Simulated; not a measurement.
# SrSnP: which structure is lowest, part 3 of 4

Aim: relax 2 candidate structures of SrSnP by the same steps and rank them by energy.

DFT PBE, scalar-relativistic, plane waves, PAW.

**7. A loose first relaxation (candidate B)**

input.yaml

```yaml
crystal:
  lattice:
    - [4.9821049577, 0.0, 0.0]
    - [-2.4910524788, 4.3146294577, 0.0]
    - [0.0, 0.0, 8.0824274568]
  atoms:
    - { symbol: Sr, position: [0.0, 0.0, 0.159] }
    - { symbol: Sr, position: [0.0, 0.0, 0.659] }
    - { symbol: Sn, position: [0.3333333333, 0.6666666667, 0.0] }
    - { symbol: Sn, position: [0.6666666667, 0.3333333333, 0.5] }
    - { symbol: P, position: [0.3333333333, 0.6666666667, 0.391] }
    - { symbol: P, position: [0.6666666667, 0.3333333333, 0.891] }
basis:
  ecutwfc: 420
kpoints:
  mp_grid: { grid: [6, 6, 2] }
hamiltonian:
  xc: pbe
scf:
  occupations: { method: gaussian, width: 0.1 }
  lower_state_search: "off"
output:
  forces: true
  stress: true
  eigenvalues: true
relax:
  adjacent_minimum: "off"
  f_tol: 0.04
  max_steps: 70
  cell: { stress_tol: 0.4 }
```

Command:

```sh
> dft run input.yaml --threads 1 --pin off --max-ram 2560MiB --backend cpu --events-out ev --progress --plain --runs-dir out
```

The program printed:

```text
Warning: RAYON_NUM_THREADS=1 ignored (pool sized by the plan → 1); use --threads N
[... 10 set-up lines as earlier in the session ...]
Crystal: 6 atoms, lattice volume = 173.739 Å³
Basis set: ecut = 420 eV, 3393 PW (Γ), exchange–correlation on 72×72×120 points (8 copies of the dense FFT grid, shifted against one another)
Bands: 35, of which v1, the nominal top of the filled ones, is band 29 counted from 1 (28 counted from 0)
Symmetry: 12 space group operations
Space group: P63mc (ITA 186), of the structure as read, at distance tolerance 5.6e-5 Å
k-points: 14 of 72
[... 10 set-up lines as earlier in the session ...]
SCF iter   1: F=—  HF=-20649.490169 eV  |F-HF|=—  |Δ(HF+E_count)|=         —  Δρ=2.33e-3  dr2=2.22e-2  ethr=1.77e-3  ⟨swp⟩=12.3  Hψ=2973  notcnv=0
preconditioner: auto → Kerker (q_TF=auto, 2.272 Å⁻¹)  [metal: Δε(μ)=0.045 eV  Ē_g=5.983 eV  σ=0.100 eV  W_gap=0.25  n_scr=34 (ndim 8)  ℏωp=13.2 eV  f_vac=0.000  D(μ)=4.69/eV (n_scr^D=34)]
SCF iter   2: F=—  HF=-20649.487715 eV  |F-HF|=—  |Δ(HF+E_count)|=   2.45e-3  Δρ=1.38e-3  dr2=7.67e-3  ethr=3.83e-5  ⟨swp⟩=2.6  Hψ=924  notcnv=0
SCF iter   3: F=—  HF=-20649.487168 eV  |F-HF|=—  |Δ(HF+E_count)|=   5.47e-4  Δρ=5.60e-4  dr2=9.73e-4  ethr=1.32e-5  ⟨swp⟩=2.5  Hψ=743  notcnv=0
SCF iter   4: F=—  HF=-20649.487038 eV  |F-HF|=—  |Δ(HF+E_count)|=   1.31e-4  Δρ=1.78e-4  dr2=1.11e-4  ethr=1.68e-6  ⟨swp⟩=2.0  Hψ=865  notcnv=0
SCF iter   5: F=—  HF=-20649.487053 eV  |F-HF|=—  |Δ(HF+E_count)|=   1.53e-5  Δρ=5.53e-5  dr2=8.44e-6  ethr=1.91e-7  ⟨swp⟩=2.0  Hψ=618  notcnv=0
SCF iter   6: F=—  HF=-20649.486982 eV  |F-HF|=—  |Δ(HF+E_count)|=   7.16e-5  Δρ=1.51e-5  dr2=8.71e-7  ethr=1.46e-8  ⟨swp⟩=2.8  Hψ=888  notcnv=0
SCF iter   7: F=-20649.486982 eV  HF=-20649.486982 eV  |F-HF|=1.34e-8  |Δ(HF+E_count)|=   1.95e-7  Δρ=4.94e-6  dr2=7.40e-8  ethr=1.72e-10  ⟨swp⟩=11.4  Hψ=2994  notcnv=0
SCF 1 converged in 7 iterations: F = -20649.486982 eV  dr2 = 7.40e-8
relax step   1: F+E_penalty+E_count = -20649.48698182 eV  Δ(F+E_penalty+E_count) = +0.000e0 eV  max|allowed force component| = 1.579e0 eV/Å  Δτ_max = 0.0000 Å  P = -0.039 GPa  Ω = 173.739 Å³  (7 SCF iters, dr2 threshold 1.00e-7 eV, accepted)
Crystal: 6 atoms, lattice volume = 172.300 Å³
[... 2 set-up lines as earlier in the session ...]
iter 1 solved again at ethr=1.43e-4 eV; its pass at ethr=3.10e-3 eV (dr2=8.30e-2 eV) is discarded
SCF iter   1: F=—  HF=-20650.257577 eV  |F-HF|=—  |Δ(HF+E_count)|=         —  Δρ=5.81e-3  dr2=8.47e-2  ethr=1.43e-4  ⟨swp⟩=2.1  Hψ=3186  notcnv=0
preconditioner: auto → Resta (q_TF=auto, 2.276 Å⁻¹)  ε∞=5.8  [insulator: Δε(μ)=0.156 eV  Ē_g=6.054 eV  σ=0.100 eV  W_gap=0.50  n_scr=34 (ndim 8)  ℏωp=13.3 eV  f_vac=0.000  D(μ)=3.67/eV (n_scr^D=22)  ε∞_Penn≈5.8]
SCF iter   2: F=—  HF=-20650.238084 eV  |F-HF|=—  |Δ(HF+E_count)|=   1.95e-2  Δρ=3.13e-3  dr2=2.52e-2  ethr=1.43e-4  ⟨swp⟩=2.3  Hψ=760  notcnv=0
preconditioner: auto → Kerker (q_TF=auto, 2.276 Å⁻¹)  [metal: Δε(μ)=0.097 eV  Ē_g=6.068 eV  σ=0.100 eV  W_gap=0.42  n_scr=34 (ndim 8)  ℏωp=13.3 eV  f_vac=0.000  D(μ)=3.54/eV (n_scr^D=22)]
SCF iter   3: F=—  HF=-20650.230905 eV  |F-HF|=—  |Δ(HF+E_count)|=   7.18e-3  Δρ=5.74e-4  dr2=1.18e-3  ethr=4.35e-5  ⟨swp⟩=2.0  Hψ=739  notcnv=0
SCF iter   4: F=—  HF=-20650.230800 eV  |F-HF|=—  |Δ(HF+E_count)|=   1.06e-4  Δρ=2.20e-4  dr2=1.78e-4  ethr=2.03e-6  ⟨swp⟩=2.5  Hψ=784  notcnv=0
SCF iter   5: F=—  HF=-20650.230725 eV  |F-HF|=—  |Δ(HF+E_count)|=   7.41e-5  Δρ=6.82e-5  dr2=1.35e-5  ethr=3.07e-7  ⟨swp⟩=2.4  Hψ=808  notcnv=0
SCF iter   6: F=—  HF=-20650.230727 eV  |F-HF|=—  |Δ(HF+E_count)|=   1.64e-6  Δρ=1.77e-5  dr2=8.18e-7  ethr=2.32e-8  ⟨swp⟩=3.0  Hψ=953  notcnv=0
SCF iter   7: F=-20650.230727 eV  HF=-20650.230727 eV  |F-HF|=2.07e-8  |Δ(HF+E_count)|=   1.19e-7  Δρ=6.08e-6  dr2=9.85e-8  ethr=1.03e-9  ⟨swp⟩=10.5  Hψ=2633  notcnv=0
SCF 2 converged in 7 iterations: F = -20650.230727 eV  dr2 = 9.85e-8
relax step   2: F+E_penalty+E_count = -20650.23072719 eV  Δ(F+E_penalty+E_count) = -7.437e-1 eV  max|allowed force component| = 9.079e-1 eV/Å  Δτ_max = 0.1950 Å  P = -0.985 GPa  Ω = 172.300 Å³  energy of the carried Pulay correction = +1.452e-4 eV  (7 SCF iters, dr2 threshold 6.00e-7 eV, accepted)
Crystal: 6 atoms, lattice volume = 166.223 Å³
Basis set: ecut = 420 eV, 3249 PW (Γ), exchange–correlation on 72×72×120 points (8 copies of the dense FFT grid, shifted against one another)
iter 1 solved again at ethr=1.51e-4 eV; its pass at ethr=3.10e-3 eV (dr2=8.76e-2 eV) is discarded
SCF iter   1: F=—  HF=-20650.710216 eV  |F-HF|=—  |Δ(HF+E_count)|=         —  Δρ=6.24e-3  dr2=8.85e-2  ethr=1.51e-4  ⟨swp⟩=2.0  Hψ=3538  notcnv=0
preconditioner: auto → Kerker (q_TF=auto, 2.289 Å⁻¹)  [metal: Δε(μ)=0.068 eV  Ē_g=6.327 eV  σ=0.100 eV  W_gap=0.36  n_scr=34 (ndim 8)  ℏωp=13.5 eV  f_vac=0.000  D(μ)=4.40/eV (n_scr^D=34)]
SCF iter   2: F=—  HF=-20650.694175 eV  |F-HF|=—  |Δ(HF+E_count)|=   1.60e-2  Δρ=3.74e-3  dr2=3.58e-2  ethr=1.51e-4  ⟨swp⟩=1.2  Hψ=495  notcnv=0
SCF iter   3: F=—  HF=-20650.684018 eV  |F-HF|=—  |Δ(HF+E_count)|=   1.02e-2  Δρ=6.17e-4  dr2=1.26e-3  ethr=6.17e-5  ⟨swp⟩=2.2  Hψ=753  notcnv=0
SCF iter   4: F=—  HF=-20650.683795 eV  |F-HF|=—  |Δ(HF+E_count)|=   2.23e-4  Δρ=2.54e-4  dr2=2.16e-4  ethr=2.18e-6  ⟨swp⟩=2.7  Hψ=824  notcnv=0
SCF iter   5: F=—  HF=-20650.683717 eV  |F-HF|=—  |Δ(HF+E_count)|=   7.77e-5  Δρ=7.67e-5  dr2=1.47e-5  ethr=3.73e-7  ⟨swp⟩=2.9  Hψ=887  notcnv=0
SCF iter   6: F=—  HF=-20650.683721 eV  |F-HF|=—  |Δ(HF+E_count)|=   3.81e-6  Δρ=2.02e-5  dr2=1.01e-6  ethr=2.54e-8  ⟨swp⟩=2.0  Hψ=725  notcnv=0
SCF iter   7: F=-20650.683722 eV  HF=-20650.683722 eV  |F-HF|=1.01e-8  |Δ(HF+E_count)|=   2.81e-7  Δρ=6.65e-6  dr2=1.24e-7  ethr=1.03e-9  ⟨swp⟩=10.9  Hψ=2622  notcnv=0
SCF 3 converged in 7 iterations: F = -20650.683722 eV  dr2 = 1.24e-7
relax step   3: F+E_penalty+E_count = -20650.68372156 eV  Δ(F+E_penalty+E_count) = -4.530e-1 eV  max|allowed force component| = 2.771e-1 eV/Å  Δτ_max = 0.1977 Å  P = +0.417 GPa  Ω = 166.223 Å³  energy of the carried Pulay correction = +7.719e-4 eV  (7 SCF iters, dr2 threshold 6.00e-7 eV, accepted)
Crystal: 6 atoms, lattice volume = 166.083 Å³
Basis set: ecut = 420 eV, 3251 PW (Γ), exchange–correlation on 72×72×120 points (8 copies of the dense FFT grid, shifted against one another)
iter 1 solved again at ethr=4.94e-5 eV; its pass at ethr=3.10e-3 eV (dr2=2.87e-2 eV) is discarded
SCF iter   1: F=—  HF=-20651.022449 eV  |F-HF|=—  |Δ(HF+E_count)|=         —  Δρ=3.73e-3  dr2=2.94e-2  ethr=4.94e-5  ⟨swp⟩=2.3  Hψ=3434  notcnv=0
preconditioner: auto → Resta (q_TF=auto, 2.290 Å⁻¹)  ε∞=2.8  [insulator: Δε(μ)=0.216 eV  Ē_g=15.679 eV  σ=0.100 eV  W_gap=0.63  n_scr=36 (ndim 8)  ℏωp=21.2 eV  f_vac=0.000  D(μ)=1.65/eV (n_scr^D=2)  ε∞_Penn≈2.8]
SCF iter   2: F=—  HF=-20651.017893 eV  |F-HF|=—  |Δ(HF+E_count)|=   4.56e-3  Δρ=2.03e-3  dr2=8.55e-3  ethr=4.94e-5  ⟨swp⟩=1.6  Hψ=507  notcnv=0
SCF iter   3: F=—  HF=-20651.016919 eV  |F-HF|=—  |Δ(HF+E_count)|=   9.74e-4  Δρ=2.67e-4  dr2=1.28e-4  ethr=1.47e-5  ⟨swp⟩=2.1  Hψ=649  notcnv=0
SCF iter   4: F=—  HF=-20651.016915 eV  |F-HF|=—  |Δ(HF+E_count)|=   3.73e-6  Δρ=8.96e-5  dr2=1.54e-5  ethr=2.21e-7  ⟨swp⟩=2.4  Hψ=900  notcnv=0
SCF iter   5: F=—  HF=-20651.016918 eV  |F-HF|=—  |Δ(HF+E_count)|=   3.19e-6  Δρ=2.14e-5  dr2=9.23e-7  ethr=2.66e-8  ⟨swp⟩=2.0  Hψ=876  notcnv=0
SCF iter   6: F=-20651.016918 eV  HF=-20651.016918 eV  |F-HF|=1.29e-8  |Δ(HF+E_count)|=   5.28e-8  Δρ=4.92e-6  dr2=2.55e-8  ethr=1.03e-9  ⟨swp⟩=12.6  Hψ=2770  notcnv=0
SCF 4 converged in 6 iterations: F = -20651.016918 eV  dr2 = 2.55e-8
relax step   4: F+E_penalty+E_count = -20651.01691812 eV  Δ(F+E_penalty+E_count) = -3.332e-1 eV  max|allowed force component| = 2.298e-1 eV/Å  Δτ_max = 0.1120 Å  P = +1.351 GPa  Ω = 166.083 Å³  energy of the carried Pulay correction = +7.867e-4 eV  (6 SCF iters, dr2 threshold 6.00e-7 eV, accepted)
Crystal: 6 atoms, lattice volume = 172.667 Å³
Basis set: ecut = 420 eV, 3371 PW (Γ), exchange–correlation on 72×72×120 points (8 copies of the dense FFT grid, shifted against one another)
iter 1 solved again at ethr=7.06e-5 eV; its pass at ethr=3.10e-3 eV (dr2=4.10e-2 eV) is discarded
SCF iter   1: F=—  HF=-20651.138425 eV  |F-HF|=—  |Δ(HF+E_count)|=         —  Δρ=3.26e-3  dr2=4.12e-2  ethr=7.06e-5  ⟨swp⟩=2.0  Hψ=3384  notcnv=0
preconditioner: auto → Resta (q_TF=auto, 2.275 Å⁻¹)  ε∞=5.1  [insulator: Δε(μ)=0.289 eV  Ē_g=6.584 eV  σ=0.100 eV  W_gap=0.75  n_scr=36 (ndim 8)  ℏωp=13.3 eV  f_vac=0.000  D(μ)=1.52/eV (n_scr^D=2)  ε∞_Penn≈5.1]
SCF iter   2: F=—  HF=-20651.128888 eV  |F-HF|=—  |Δ(HF+E_count)|=   9.54e-3  Δρ=1.85e-3  dr2=1.24e-2  ethr=7.06e-5  ⟨swp⟩=1.9  Hψ=555  notcnv=0
SCF iter   3: F=—  HF=-20651.125400 eV  |F-HF|=—  |Δ(HF+E_count)|=   3.49e-3  Δρ=3.64e-4  dr2=2.89e-4  ethr=2.14e-5  ⟨swp⟩=2.1  Hψ=730  notcnv=0
SCF iter   4: F=—  HF=-20651.125320 eV  |F-HF|=—  |Δ(HF+E_count)|=   8.04e-5  Δρ=1.21e-4  dr2=3.78e-5  ethr=4.99e-7  ⟨swp⟩=2.4  Hψ=834  notcnv=0
SCF iter   5: F=—  HF=-20651.125328 eV  |F-HF|=—  |Δ(HF+E_count)|=   8.19e-6  Δρ=2.43e-5  dr2=1.56e-6  ethr=6.53e-8  ⟨swp⟩=3.0  Hψ=880  notcnv=0
SCF iter   6: F=-20651.125328 eV  HF=-20651.125328 eV  |F-HF|=3.90e-8  |Δ(HF+E_count)|=   4.83e-7  Δρ=6.08e-6  dr2=1.05e-7  ethr=1.03e-9  ⟨swp⟩=12.7  Hψ=2885  notcnv=0
SCF 5 converged in 6 iterations: F = -20651.125328 eV  dr2 = 1.05e-7
relax step   5: F+E_penalty+E_count = -20651.12532835 eV  Δ(F+E_penalty+E_count) = -1.084e-1 eV  max|allowed force component| = 6.101e-2 eV/Å  Δτ_max = 0.0852 Å  P = +0.255 GPa  Ω = 172.667 Å³  energy of the carried Pulay correction = +1.081e-4 eV  (6 SCF iters, dr2 threshold 6.00e-7 eV, accepted)
Crystal: 6 atoms, lattice volume = 173.706 Å³
iter 1 solved again at ethr=1.93e-6 eV; its pass at ethr=3.10e-3 eV (dr2=1.12e-3 eV) is discarded
SCF iter   1: F=—  HF=-20651.128064 eV  |F-HF|=—  |Δ(HF+E_count)|=         —  Δρ=5.91e-4  dr2=1.42e-3  ethr=1.93e-6  ⟨swp⟩=4.0  Hψ=3011  notcnv=0
preconditioner: auto → Resta (q_TF=auto, 2.272 Å⁻¹)  ε∞=5.1  [insulator: Δε(μ)=0.284 eV  Ē_g=6.531 eV  σ=0.100 eV  W_gap=0.75  n_scr=36 (ndim 8)  ℏωp=13.2 eV  f_vac=0.000  D(μ)=1.54/eV (n_scr^D=2)  ε∞_Penn≈5.1]
SCF iter   2: F=—  HF=-20651.127728 eV  |F-HF|=—  |Δ(HF+E_count)|=   3.36e-4  Δρ=3.38e-4  dr2=4.23e-4  ethr=1.93e-6  ⟨swp⟩=2.4  Hψ=702  notcnv=0
SCF iter   3: F=—  HF=-20651.127604 eV  |F-HF|=—  |Δ(HF+E_count)|=   1.24e-4  Δρ=6.54e-5  dr2=1.15e-5  ethr=7.30e-7  ⟨swp⟩=2.0  Hψ=743  notcnv=0
SCF iter   4: F=—  HF=-20651.127537 eV  |F-HF|=—  |Δ(HF+E_count)|=   6.71e-5  Δρ=2.24e-5  dr2=1.11e-6  ethr=1.98e-8  ⟨swp⟩=2.1  Hψ=826  notcnv=0
SCF iter   5: F=-20651.127537 eV  HF=-20651.127537 eV  |F-HF|=2.13e-8  |Δ(HF+E_count)|=   2.53e-7  Δρ=5.69e-6  dr2=6.58e-8  ethr=4.01e-10  ⟨swp⟩=10.7  Hψ=2766  notcnv=0
SCF 6 converged in 5 iterations: F = -20651.127537 eV  dr2 = 6.58e-8
relax step   6: F+E_penalty+E_count = -20651.12753705 eV  Δ(F+E_penalty+E_count) = -2.209e-3 eV  max|allowed force component| = 1.477e-3 eV/Å  Δτ_max = 0.0144 Å  P = -0.065 GPa  Ω = 173.706 Å³  energy of the carried Pulay correction = +3.374e-6 eV  (5 SCF iters, dr2 threshold 2.33e-7 eV, accepted)
Basis set: ecut = 420 eV, 3371 PW (Γ), exchange–correlation on 64×64×120 points (8 copies of the dense FFT grid, shifted against one another)
Initial wavefunctions: pseudopotential atomic-orbital guess (no wavefunctions were taken with the density)
iter 1 solved again at ethr=6.17e-7 eV; its pass at ethr=3.10e-3 eV (dr2=3.58e-4 eV) is discarded
SCF iter   1: F=—  HF=-20651.129737 eV  |F-HF|=—  |Δ(HF+E_count)|=         —  Δρ=9.95e-5  dr2=1.87e-6  ethr=6.17e-7  ⟨swp⟩=4.9  Hψ=4712  notcnv=0
preconditioner: auto → Resta (q_TF=auto, 2.272 Å⁻¹)  ε∞=5.1  [insulator: Δε(μ)=0.284 eV  Ē_g=6.529 eV  σ=0.100 eV  W_gap=0.75  n_scr=36 (ndim 8)  ℏωp=13.2 eV  f_vac=0.000  D(μ)=1.54/eV (n_scr^D=2)  ε∞_Penn≈5.1]
SCF iter   2: F=—  HF=-20651.129754 eV  |F-HF|=—  |Δ(HF+E_count)|=   1.72e-5  Δρ=5.32e-5  dr2=5.43e-7  ethr=3.22e-9  ⟨swp⟩=2.4  Hψ=759  notcnv=0
SCF iter   3: F=-20651.129760 eV  HF=-20651.129760 eV  |F-HF|=1.86e-9  |Δ(HF+E_count)|=   5.65e-6  Δρ=1.62e-6  dr2=3.41e-9  ethr=6.62e-12  ⟨swp⟩=10.4  Hψ=3372  notcnv=0
SCF 7 converged in 3 iterations: F = -20651.129760 eV  dr2 = 3.41e-9
relax step   7: F+E_penalty+E_count = -20651.12976006 eV  Δ(F+E_penalty+E_count) = -2.223e-3 eV  max|allowed force component| = 1.470e-3 eV/Å  Δτ_max = 0.0000 Å  P = -0.043 GPa  Ω = 173.706 Å³  stress off target by 9.26e-2 GPa  SCF on the basis re-selected at this cell (its energy is not comparable with the rows above)  (3 SCF iters)
basis re-selected at this cell: Δ(F+E_penalty+E_count) = -2.223e-3 eV, ΔP = +0.022 GPa vs the last step (what re-selecting the basis moved, of the pressure what is left beyond the Pulay correction that the steps carried, after the strain that the cell walked since its last selection, with what the two solves' SCF thresholds leave and, on support functions, any second-order correction that the steps lacked; it is no measure of the basis error at this ecutwfc). The dense FFT grid was sized anew with the basis: this SCF ran on 32×32×60 points, the steps before it on 36×36×60, so part of this shift can come from that change (see relax.cell in the input reference). This SCF's stress stands 9.26e-2 GPa from its target on what of the cell is left free (relax.cell.stress_tol is 4.00e-1 GPa) and its largest allowed force component is 1.47e-3 eV/Å (relax.f_tol is 4.00e-2 eV/Å): within both
SCF converged after 3 iterations
Free energy (F): -20651.129760 eV
Harris-Foulkes:  -20651.129760 eV  (|F-HF|=1.86e-9)
Internal energy: -20651.122070 eV  (E = F + TS)
E sigma→0 (E₀):  -20651.125915 eV
Entropy (-TS):   -0.007690 eV (-1.282 meV/atom)
Fermi energy:    8.201393 eV
--- Per-component energies (eV) ---
  E_band       = -406.136323
  E_kinetic    = 998.589735
  E_local      = -3611.362048  (includes V_loc(G=0)·N_el)
  E_nonlocal   = 406.093792
  E_hartree    = 1620.540497
  E_xc         = -1233.392145
  E_vxc        = -635.873245  (∫ρ·V_xc dr)
  E_paw        = -14799.114092  (= ΣΔE_a)
  E_vpaw       = -804.666946  (= ΣTr[D̂ρ^β])
  E_aug_tail   = 0.000003  (compensation charges beyond the density's cutoff)
  E_ewald      = -4032.477812
  E_smearing   = -0.007690  (= −TS)
  E_closure    = -0.000000  (closes the sum)
  Σ components = -20651.129760   (vs F -20651.129760, Δ=0.00e0)
--- Forces (eV/Å), atoms counted from 1 ---
  atom   1  Sr    -0.00000000     0.00000000    -0.00147384
  atom   2  Sr    -0.00000000     0.00000000    -0.00147384
  atom   3  Sn    -0.00000000    -0.00000000     0.00039824
  atom   4  Sn     0.00000000     0.00000000     0.00039824
  atom   5  P     -0.00000000    -0.00000000     0.00106323
  atom   6  P      0.00000000     0.00000000     0.00106323
  max |Σ_I F_I| component: 2.47e-5 eV/Å
--- Stress (GPa, compression-positive) ---
       -0.092613       0.000000       0.000000
        0.000000      -0.092613       0.000000
        0.000000       0.000000       0.055963
  P = ⅓ Tr σ = -0.0431 GPa (-0.431 kbar)
--- Band table (eV; the first three rows and the last of 14) ---
  k-point 0: bands = ["-27.6467", "-27.6437", "-13.0749", "-13.0749", "-13.0734", "-13.0734", "-12.9817", "-12.9817", "-12.9809", "-12.9809", "-12.9642", "-12.9641", "-9.7780", "-9.6696", "-9.6160", "-9.6160", "-9.6061", "-9.6061", "-3.0848", "-2.6850", "3.8785", "3.9059", "3.9543", "5.3215", "5.3215", "5.6919", "5.6919", "6.2136", "8.3428", "8.3428", "8.8366", "9.4691", "9.4691", "9.8640", "10.5169"]
  k-point 1: bands = ["-27.6452", "-27.6452", "-13.0742", "-13.0742", "-13.0742", "-13.0742", "-12.9813", "-12.9813", "-12.9813", "-12.9813", "-12.9642", "-12.9642", "-9.7245", "-9.7245", "-9.6111", "-9.6111", "-9.6111", "-9.6111", "-2.8929", "-2.8929", "3.8283", "3.8283", "4.9436", "4.9436", "5.4933", "5.4933", "5.4933", "5.4933", "8.7787", "8.7787", "8.7787", "8.7787", "9.7812", "9.7812", "10.7130"]
  k-point 2: bands = ["-27.6461", "-27.6431", "-13.0753", "-13.0746", "-13.0726", "-13.0714", "-12.9829", "-12.9827", "-12.9812", "-12.9806", "-12.9624", "-12.9623", "-9.7692", "-9.6655", "-9.6363", "-9.6220", "-9.6207", "-9.6089", "-2.8872", "-2.5555", "2.6726", "2.8330", "4.1534", "5.1296", "5.2788", "6.2446", "6.3190", "6.5022", "8.5942", "8.6035", "9.0314", "9.1251", "9.4950", "9.9808", "10.2220"]
  k-point 13: bands = ["-27.6426", "-27.6426", "-13.0743", "-13.0743", "-13.0679", "-13.0679", "-12.9845", "-12.9845", "-12.9829", "-12.9829", "-12.9561", "-12.9561", "-9.6950", "-9.6950", "-9.6621", "-9.6621", "-9.6571", "-9.6571", "-1.8370", "-1.8370", "0.5055", "0.5055", "3.7135", "3.7135", "6.1714", "6.1714", "7.2145", "7.2145", "8.9703", "8.9703", "9.9531", "9.9531", "11.0714", "11.0714", "11.2842"]
--- Relaxed structure (6 steps of the walk, 6 accepted, 1 SCFs on fresh bases) ---
  F+E_penalty+E_count = -20651.12976006 eV   max|allowed force component| = 1.470e-3 eV/Å   (the final SCF, on the basis selected at the relaxed cell)
  cell:  # Å, volume = 173.7058 Å³
    - [4.740570053381323, -2.746803866316603e-11, 3.4391460798862072e-34]
    - [-2.3702850266668736, 4.105454094661712, -4.201562933669797e-34]
    - [5.579298095855411e-34, -4.649415079879509e-34, 8.925293364156003]
  atoms:
    - { symbol: Sr, position: [4.1469033289781164e-35, 9.919378623194773e-36, 0.18338885306383493] }
    - { symbol: Sr, position: [9.194336754052927e-35, -1.9838757245773083e-34, 0.6833888530638349] }
    - { symbol: Sn, position: [0.3333333333333334, 0.6666666666666669, -0.06665121450101552] }
    - { symbol: Sn, position: [0.6666666666666667, 0.3333333333333334, 0.4333487854989845] }
    - { symbol: P, position: [0.3333333333333334, 0.6666666666666669, 0.4332623614371807] }
    - { symbol: P, position: [0.6666666666666667, 0.3333333333333334, 0.9332623614371806] }
```

It took 64 s on 1 thread of Arm Neoverse V1, shared host; peak memory 0.41 GiB.

The steps of the relaxation:

```csv
step,energy from step 1 (eV/cell),largest force component (eV/Å),pressure (GPa),volume (Å³)
1,0.0000,1.5788,-0.04,173.74
2,-0.7437,0.9079,-0.98,172.30
3,-1.1967,0.2771,0.42,166.22
4,-1.5299,0.2298,1.35,166.08
5,-1.6383,0.0610,0.25,172.67
6,-1.6406,0.0015,-0.07,173.71
7,-1.6428,0.0015,-0.04,173.71
```

Step 1 is the start. Step 7 repeats the geometry before it on a plane-wave basis chosen anew for that cell, so its energy need not be comparable with the rows above.

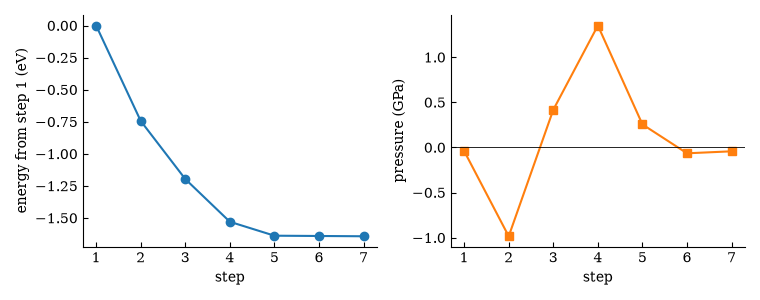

Energy and pressure along the relaxation.

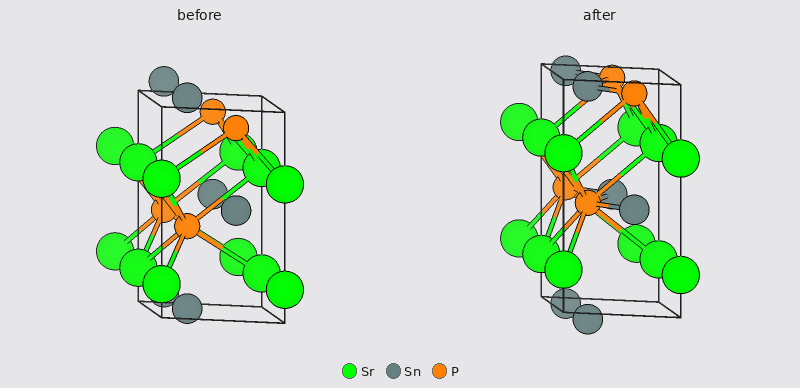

Before and after, at one scale.

|  | before | after | change |
| --- | --- | --- | --- |
| a (Å) | 4.982 | 4.741 | -4.8 % |
| b (Å) | 4.982 | 4.741 | -4.8 % |
| c (Å) | 8.082 | 8.925 | +10.4 % |
| volume (Å³/atom) | 28.96 | 28.95 | 0.0 % |
| shortest distance (Å) | 3.008 | 2.737 | -9.0 % |
| space group (0.01 Å) | P6_3mc | P6_3/mmc | changed |

The run keeps the 12 symmetry operations of the start, so it could not have lowered the symmetry.

(Part 3 of 4 ends here.)
